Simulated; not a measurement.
# CHF₅Si: one molecule under many settings

Aim: run CHF₅Si under a spread of inputs, and see what each costs and gives.

Computed with an electronic-structure code, Gaussian basis. Level: the settings change from run to run.

### 1 The geometry

The structure was relaxed beforehand with PBE0-D4 in a triple-zeta def2 set.

SMILES `F[SiH](F)C(F)(F)F`, 8 atoms, charge 0, spin multiplicity 1.

Atoms are counted from 1 here; the program's logs count them from 0.

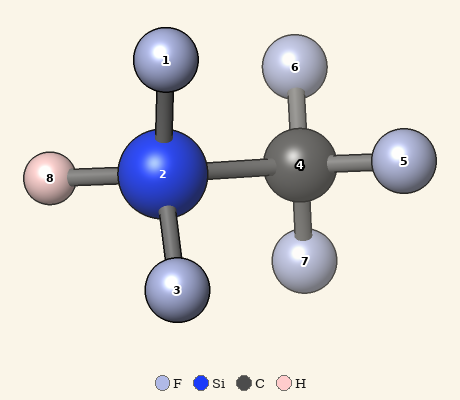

The geometry (fluorine light blue, silicon blue, carbon dark grey, hydrogen pink); atoms are numbered from 1 in the order of the file.

### 2 MP2/def2-mTZVPP

Options: density fitting with def2-universal-jkfit, correlated electrons set to all, high accuracy.

Input file in.yaml:

```yaml
crystal:
  periodic: [false, false, false]
  atoms:
    - {symbol: F, position_ang: [1.215745, -0.544560, 1.587039]}
    - {symbol: Si, position_ang: [0.202909, -0.846907, 0.417017]}
    - {symbol: F, position_ang: [0.914743, -1.749043, -0.662632]}
    - {symbol: C, position_ang: [-0.219203, 0.829738, -0.424167]}
    - {symbol: F, position_ang: [0.862413, 1.455900, -0.903564]}
    - {symbol: F, position_ang: [-0.816515, 1.663350, 0.444698]}
    - {symbol: F, position_ang: [-1.069143, 0.649373, -1.449678]}
    - {symbol: H, position_ang: [-0.998849, -1.514949, 0.935486]}
basis:
  gaussian: {orbitals: def2-mTZVPP, fitting: {mean_field: def2-universal-jkfit}}
hamiltonian: {xc: {name: HF}}
correlation: {method: mp2, electrons: all}
accuracy: high
```

Command:

```console
$ dft run in.yaml --threads 4 --pin off --events-out ev --progress --plain --max-ram 10444MiB
```

Log:

```text
Functional definition: HF
  name "HF"
  cite "Fock, Z. Phys. 61, 126 (1930) doi:10.1007/BF01340294"
  parent pbe
  exchange = exact_x
  correlation = 0
606 factors; integrals over basis functions are off by at most 1.6e0 eV
mean field evaluation 1: about -22443.0854 eV, gradient 5.3e1 eV
mean field evaluation 2: about -22446.3195 eV, gradient 3.5e1 eV
mean field evaluation 4: about -22447.9502 eV, gradient 7.9e-1 eV
mean field -22447.95272091 eV, -824.9470467246 hartree, gradient 2.0e-8 eV, S^2 0.000000; 0 other end points of the search recorded, 0 dependent functions left out
reference -22447.95272091 eV, -824.9470467246 hartree; 33, 33 occupied and 138, 138 virtual orbitals, 606 factors
second order -38.66783159 eV of doubles, -0.00000000 eV of singles
Total energy: -22486.62055250 eV, -826.3680633255 hartree
```

Wall time 1 s (4 threads of Arm Neoverse V2, shared host).

### 3 B2GP-PLYP/aug-cc-pVTZ

in.yaml, as its differences from that of step 2:

```diff
@@ -12,5 +12,4 @@
 basis:
-  gaussian: {orbitals: def2-mTZVPP, fitting: {mean_field: def2-universal-jkfit}}
-hamiltonian: {xc: {name: HF}}
-correlation: {method: mp2, electrons: all}
-accuracy: high
+  gaussian: {orbitals: aug-cc-pVTZ}
+hamiltonian: {xc: {name: B2GP-PLYP}}
+output: {forces: true}
```

The command is unchanged.

Log:

```text
Functional definition: B2GP-PLYP
  name "B2GP-PLYP"
  cite "Karton, Tarnopolsky, Lamère, Schatz & Martin, J. Phys. Chem. A 112, 12868 (2008) doi:10.1021/jp801805p"
  cite "Becke, Phys. Rev. A 38, 3098 (1988) doi:10.1103/PhysRevA.38.3098"
  cite "Lee, Yang & Parr, Phys. Rev. B 37, 785 (1988) doi:10.1103/PhysRevB.37.785"
  parameter a = 0.65
  parameter c = 0.36
  exchange = (1 - a)*b88_x + a*exact_x
  correlation = (1 - c)*lyp_c + c*(mp2_os + mp2_ss)
2146 factors; integrals over basis functions are off by at most 8.6e-4 eV
mean field evaluation 1: about -22489.4728 eV, gradient 5.4e1 eV
mean field evaluation 2: about -22489.6307 eV, gradient 5.5e1 eV
mean field evaluation 4: about -22493.8133 eV, gradient 2.2e0 eV
mean field evaluation 8: about -22493.8385 eV, gradient 2.6e-1 eV
mean field evaluation 16: about -22493.8386 eV, gradient 7.1e-5 eV
mean field -22493.83860178 eV, -826.6333217438 hartree, gradient 2.3e-6 eV, S^2 0.000000; 0 other end points of the search recorded, 0 dependent functions left out
11 core orbitals not correlated: weight in the atoms' cores, before any rotation towards them, 1.000 or more for the frozen orbitals, at most 0.000 for the correlated occupied ones
reference -22493.83873929 eV, -826.6333267974 hartree; 22, 22 occupied and 316, 316 virtual orbitals, 2146 factors
second order -47.91152439 eV of doubles, -0.00000000 eV of singles
the calculation of the forces begins
Total energy: -22511.08688807 eV, -827.2671845738 hartree
Atom 0 at     1.215745    -0.544560     1.587039 Å, force     0.199310     0.071316     0.214191 eV/Å
Atom 1 at     0.202909    -0.846907     0.417017 Å, force    -0.474239     0.010472     0.057875 eV/Å
Atom 2 at     0.914743    -1.749043    -0.662632 Å, force     0.142118    -0.157725    -0.213618 eV/Å
Atom 3 at    -0.219203     0.829738    -0.424167 Å, force     0.063365    -0.234063     0.116859 eV/Å
Atom 4 at     0.862413     1.455900    -0.903564 Å, force     0.112174     0.088512    -0.062358 eV/Å
Atom 5 at    -0.816515     1.663350     0.444698 Å, force    -0.073050     0.120635     0.085676 eV/Å
Atom 6 at    -1.069143     0.649373    -1.449678 Å, force    -0.101831     0.005295    -0.129755 eV/Å
Atom 7 at    -0.998849    -1.514949     0.935486 Å, force     0.132154     0.095561    -0.068870 eV/Å
Dipole moment:    -0.181966    -0.262212     0.164723 e Å
```

It took 41 s on 4 threads of Arm Neoverse V2, shared host; peak memory 1.7 GiB.

Largest force 0.478 eV/Å, dipole 1.73 D.

### 4 wB97M-V/aug-cc-pVDZ

Set apart from the defaults: atoms shaken by 0.03 Å, the search for lower states set to off.

Input file in.yaml:

```yaml
crystal:
  periodic: [false, false, false]
  atoms:
    - {symbol: F, position_ang: [1.181554, -0.536805, 1.543374]}
    - {symbol: Si, position_ang: [0.190018, -0.828394, 0.395050]}
    - {symbol: F, position_ang: [0.885170, -1.736219, -0.676655]}
    - {symbol: C, position_ang: [-0.230004, 0.847403, -0.441753]}
    - {symbol: F, position_ang: [0.850645, 1.370221, -0.924384]}
    - {symbol: F, position_ang: [-0.839581, 1.692750, 0.453460]}
    - {symbol: F, position_ang: [-1.057201, 0.671297, -1.431791]}
    - {symbol: H, position_ang: [-0.950404, -1.583397, 0.936036]}
basis:
  gaussian: {orbitals: aug-cc-pVDZ}
hamiltonian: {xc: {name: wB97M-V}}
scf: {lower_state_search: off}
output: {forces: true}
```

The command is unchanged.

Log:

```text
Functional definition: wB97M-V
  name "wB97M-V"
  cite "Mardirossian & Head-Gordon, J. Chem. Phys. 144, 214110 (2016) doi:10.1063/1.4952647"
  cite "Becke, J. Chem. Phys. 107, 8554 (1997) doi:10.1063/1.475007"
  cite "Vydrov & Van Voorhis, J. Chem. Phys. 133, 244103 (2010) doi:10.1063/1.3521275"
  # Of w^i u^j: cxij and so on, Table III.
  parameter omega = 0.3/bohr
  parameter cx = 0.15
  parameter cx01 = 1.007
  parameter cx10 = 0.259
  parameter css00 = 0.443
  parameter css04 = -1.437
  parameter css10 = -4.535
  parameter css20 = -3.390
  parameter css43 = 4.278
  parameter cos00 = 1.000
  parameter cos10 = 1.358
  parameter cos20 = 2.924
  parameter cos21 = -8.812
  parameter cos60 = -1.390
  parameter cos61 = 9.142
  parameter b = 6.0
  parameter c = 0.01
  gx(w, u) = 1 - cx + cx01*u + cx10*w
  gss(w, u) = css00 + css04*u^4 + css10*w + css20*w^2 + css43*w^4*u^3
  gos(w, u) = cos00 + cos10*w + (cos20 + cos21*u)*w^2 + (cos60 + cos61*u)*w^6
  exchange = spin_sum(e_x_unif_sr(omega)*gx(b97_w, b97_u_x)) + cx*exact_x_sr(omega) + exact_x_lr(omega)
  correlation = spin_sum(e_c_pw_mod_same_spin*gss(b97_w, b97_u_same))
      + integral(e_c_pw_mod_opposite_spin*gos(b97_w_opposite, b97_u_opposite)) + vv10(b, c)
these checks for a lower state are left out or cut short: stability, starts, cluster_reference, orbital_swaps, neighbouring_geometries, increment
1541 factors; their error is unknown
512 factors; integrals over basis functions are off by at most 4.1e-6 eV
mean field evaluation 1: about -22511.6490 eV, gradient 5.3e1 eV
mean field evaluation 2: about -22511.1820 eV, gradient 6.0e1 eV
mean field evaluation 4: about -22516.1110 eV, gradient 1.2e0 eV
mean field evaluation 8: about -22516.1589 eV, gradient 3.7e-2 eV
mean field evaluation 16: about -22516.1589 eV, gradient 2.7e-4 eV
mean field -22516.15894863 eV, -827.4535793616 hartree, gradient 9.8e-6 eV, S^2 0.000000; 0 other end points of the search recorded, 0 dependent functions left out
the calculation of the forces begins
reference -22516.15901171 eV, -827.4535816794 hartree; 33, 33 occupied and 141, 141 virtual orbitals, 1541 factors
Total energy: -22516.15901171 eV, -827.4535816794 hartree
Atom 0 at     1.181554    -0.536805     1.543374 Å, force     2.245598     0.710379     2.417018 eV/Å
Atom 1 at     0.190018    -0.828394     0.395050 Å, force    -3.202196     0.233281    -0.413621 eV/Å
Atom 2 at     0.885170    -1.736219    -0.676655 Å, force     1.131623    -1.189642    -1.696575 eV/Å
Atom 3 at    -0.230004     0.847403    -0.441753 Å, force    -0.663350    -1.642523     2.538144 eV/Å
Atom 4 at     0.850645     1.370221    -0.924384 Å, force     2.205190     1.743287    -0.689483 eV/Å
Atom 5 at    -0.839581     1.692750     0.453460 Å, force     0.351604     0.212611    -0.195198 eV/Å
Atom 6 at    -1.057201     0.671297    -1.431791 Å, force    -1.869188    -0.196675    -1.935390 eV/Å
Atom 7 at    -0.950404    -1.583397     0.936036 Å, force    -0.199282     0.129282    -0.024893 eV/Å
Dipole moment:    -0.146428    -0.185497     0.086699 e Å
Checks for a lower state left out: stability, starts, cluster_reference, orbital_swaps, neighbouring_geometries, increment
```

It took 7 s on 4 threads of Arm Neoverse V2, shared host; peak memory 0.62 GiB.

Largest force 3.375 eV/Å, dipole 1.21 D.

### 5 HF/pcseg-2

Input file in.yaml:

```yaml
crystal:
  periodic: [false, false, false]
  atoms:
    - {symbol: F, position_ang: [1.215745, -0.544560, 1.587039]}
    - {symbol: Si, position_ang: [0.202909, -0.846907, 0.417017]}
    - {symbol: F, position_ang: [0.914743, -1.749043, -0.662632]}
    - {symbol: C, position_ang: [-0.219203, 0.829738, -0.424167]}
    - {symbol: F, position_ang: [0.862413, 1.455900, -0.903564]}
    - {symbol: F, position_ang: [-0.816515, 1.663350, 0.444698]}
    - {symbol: F, position_ang: [-1.069143, 0.649373, -1.449678]}
    - {symbol: H, position_ang: [-0.998849, -1.514949, 0.935486]}
basis:
  gaussian: {orbitals: pcseg-2}
hamiltonian: {xc: {name: HF}}
```

Same command.

Log:

```text
Functional definition: HF
  name "HF"
  cite "Fock, Z. Phys. 61, 126 (1930) doi:10.1007/BF01340294"
  parent pbe
  exchange = exact_x
  correlation = 0
1548 factors; their error is unknown
mean field evaluation 1: about -22442.6484 eV, gradient 5.2e1 eV
mean field evaluation 2: about -22445.8874 eV, gradient 3.4e1 eV
mean field evaluation 4: about -22447.4676 eV, gradient 7.5e-1 eV
mean field evaluation 8: about -22447.8561 eV, gradient 6.5e-1 eV
mean field -22447.85653266 eV, -824.9435118717 hartree, gradient 2.8e-5 eV, S^2 0.000000; 0 other end points of the search recorded, 0 dependent functions left out
reference -22447.85653266 eV, -824.9435118717 hartree; 33, 33 occupied and 195, 195 virtual orbitals, 1548 factors
Total energy: -22447.85653266 eV, -824.9435118717 hartree
```

It took 1.1 s on 4 threads of Arm Neoverse V2, shared host.

### 6 PBE0-DH/6-31G*

Options: charge +1, multiplicity 2, high accuracy.

in.yaml, as its differences from that of step 5:

```diff
@@ -12,3 +12,7 @@
 basis:
-  gaussian: {orbitals: pcseg-2}
-hamiltonian: {xc: {name: HF}}
+  gaussian: {orbitals: "6-31G*"}
+total_charge: 1
+magnetization: {spin_polarized: true, initial_magnetization: 1}
+hamiltonian: {xc: {name: PBE0-DH}}
+accuracy: high
+output: {forces: true}
```

The command is unchanged.

Log:

```text
Functional definition: PBE0-DH
  name "PBE0-DH"
  cite "Brémond & Adamo, J. Chem. Phys. 135, 024106 (2011) doi:10.1063/1.3604569"
  cite "Perdew, Burke & Ernzerhof, Phys. Rev. Lett. 77, 3865 (1996) doi:10.1103/PhysRevLett.77.3865"
  parameter a = 1/2
  parameter c = 1/8
  exchange = (1 - a)*pbe_x + a*exact_x
  correlation = (1 - c)*pbe_c + c*(mp2_os + mp2_ss)
2389 factors; integrals over basis functions are off by at most 7.5e-9 eV
mean field evaluation 1: about -22472.9805 eV, gradient 5.0e1 eV
mean field evaluation 2: about -22473.0141 eV, gradient 5.0e1 eV
mean field evaluation 4: about -22481.0834 eV, gradient 3.7e0 eV
mean field evaluation 8: about -22481.1593 eV, gradient 3.2e-1 eV
mean field evaluation 16: about -22481.1615 eV, gradient 1.2e-3 eV
mean field evaluation 32: about -22481.1615 eV, gradient 4.5e-8 eV
mean field -22481.16147610 eV, -826.1674459682 hartree, gradient 4.5e-8 eV, S^2 0.761162; 2 other end points of the search recorded, 0 dependent functions left out
11 core orbitals not correlated: weight in the atoms' cores, before any rotation towards them, 1.000 or more for the frozen orbitals, at most 0.000 for the correlated occupied ones
reference -22481.16147768 eV, -826.1674460263 hartree; 22, 21 occupied and 78, 79 virtual orbitals, 2389 factors
second order -36.57453851 eV of doubles, -0.00000000 eV of singles
the calculation of the forces begins
Total energy: -22485.73329500 eV, -826.3354572138 hartree
Atom 0 at     1.215745    -0.544560     1.587039 Å, force    -0.675047     0.476802    -0.666560 eV/Å
Atom 1 at     0.202909    -0.846907     0.417017 Å, force     2.683266    -3.713040     1.628957 eV/Å
Atom 2 at     0.914743    -1.749043    -0.662632 Å, force    -0.572082     0.888540     0.102419 eV/Å
Atom 3 at    -0.219203     0.829738    -0.424167 Å, force    -2.247779     7.258777    -3.585449 eV/Å
Atom 4 at     0.862413     1.455900    -0.903564 Å, force    -0.649174    -2.017036     1.166158 eV/Å
Atom 5 at    -0.816515     1.663350     0.444698 Å, force     0.991769    -2.114658    -0.182203 eV/Å
Atom 6 at    -1.069143     0.649373    -1.449678 Å, force     1.233362    -1.144764     1.630086 eV/Å
Atom 7 at    -0.998849    -1.514949     0.935486 Å, force    -0.764315     0.365378    -0.093410 eV/Å
Dipole moment:    -0.465094    -0.238015     0.189647 e Å
```

Wall time 27 s (4 threads of Arm Neoverse V2, shared host); peak memory 0.95 GiB.

Largest force 8.402 eV/Å, ⟨S²⟩ 0.761.

(Part 1 of 2 ends here.)
